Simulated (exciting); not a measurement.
# The W L₃ absorption edge of WN₂ from the Bethe–Salpeter equation

WN₂ (space group P6̄m2, No. 187), with a = 2.916 Å and c = 3.901 Å. The absorbing W atom has six N at 2.09 Å as nearest neighbours. The all-electron program exciting solved the Bethe–Salpeter equation for the W L₃ edge on LDA bands, with 18 empty bands on 5 × 5 × 4 k-points and a Lorentzian half width of 2.49 eV. The curves differ in how much of the interaction between the excited electron and the core hole they keep.

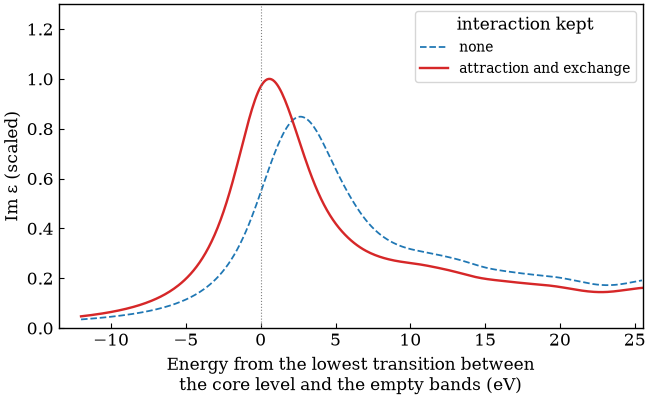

In the range drawn the curve without any interaction is highest at 2.7 eV, the one with the full interaction at 0.6 eV. Of the absorption drawn, the part below 3 eV rises from 36 to 52 %: the attraction between the electron and the hole moves weight down. The first bright line lies 0.4 eV below the plot's zero, too little on such a mesh to tell whether the core hole binds the electron. On 100 k-points such energies aren't converged. With 100 k-points the small features at higher energy aren't all real. Whether WN₂ takes this structure at room conditions isn't tested here.

Unless a measurement is named, the values are calculated.

Wall times in the study that this comes from, which may hold more runs than are used here (exciting, LDA, LAPW, WN2, 3 atoms), on shared hosts:

| run | k-mesh | empty bands | hardware | runs | wall time |
| --- | --- | --- | --- | --- | --- |
| SCF | 6×6×4 | – | 2 MPI ranks of Arm Neoverse V1 | 2 | 87 s to 1.8 min each |
| core-level BSE | 5×5×4 | 18 | 2 MPI ranks of Arm Neoverse V1 | 1 | 31 min |
| independent-particle core spectrum, from stored matrix elements | 5×5×4 | 18 | 2 threads of Arm Neoverse V1 | 1 | 3 s |

Each time is that of one step. Some steps read the files of earlier runs, which need not all be listed here.
